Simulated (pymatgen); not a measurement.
# LiPd with part of its Li replaced by Cs

LiPd (space group P6̄m2, No. 187), a = 2.767 Å and c = 4.131 Å. Kinematic patterns for neutrons of 1.494 Å, with 30 % of the Li atoms replaced at random by Cs. Each pattern is scaled to its strongest line.

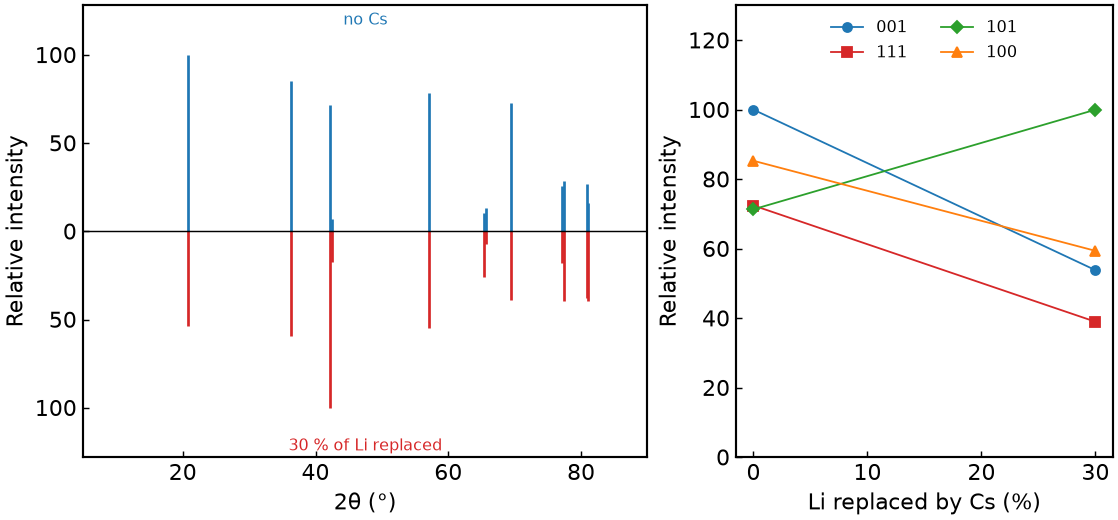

(001) at 20.84° changes most, from 100 % of the strongest line to 54 %. For neutrons Li has a scattering length of −1.9 fm and Cs one of 5.4 fm, so the site's average goes to 0.3 fm. The cell was kept fixed, so the lines stay where they are; in a real solid solution the lattice constants would change too and shift them.

Unless a measurement is named, the values are calculated.

Measured cost of the runs behind these results (pymatgen, neutron powder pattern, LiPd): 2 runs, 1.4 s each, on 1 thread of Arm Neoverse V1, shared host.
